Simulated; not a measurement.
# 1T-PtS₂ bilayer: X-ray emission and the states behind it

1T-PtS₂ bilayer; a = 3.543 Å in the plane. Calculated with the PBEsol functional (a plane-wave cutoff of 420 eV and 12 × 12 × 1 k-points). Each emission line was made from the density of states around the emitting atom, broadened by 0.8 eV (Gaussian, full width), by the core hole's lifetime and by 0.08 eV more for each eV of depth, for the lifetime of the hole that is left in the band, without transition matrix elements; energies count from the valence-band top, not from the core level.

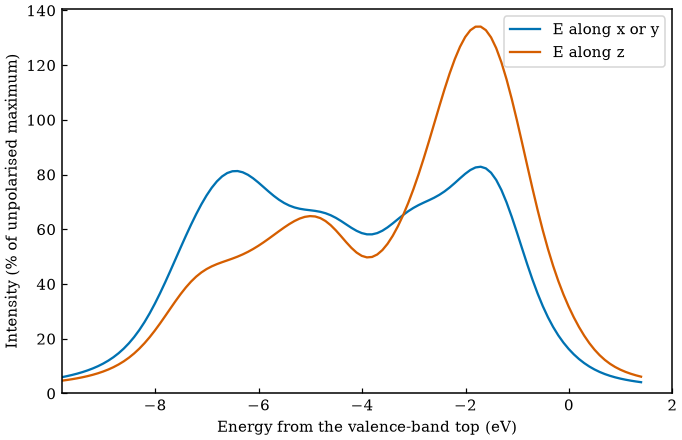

Peaks of over 60 % of a curve's maximum lie at −6.4 and −1.7 eV with E along x or y; −1.7 eV with E along z. The S K-beta line shows p states of S, and light polarised along an axis picks the p orbitals that point along it. The difference between the curves is the anisotropy of these orbitals in the crystal.

The run has no spin–orbit coupling, which matters for Pt.

Cost of the run (SCF, states at listed k-points, fields at the nuclei and DOS, PBEsol, PtS2, 6 atoms, k-mesh 12×12×1, cutoff 420 eV): 7.8 s of wall time on 4 threads of Intel Xeon 6975P-C (Granite Rapids), shared host.
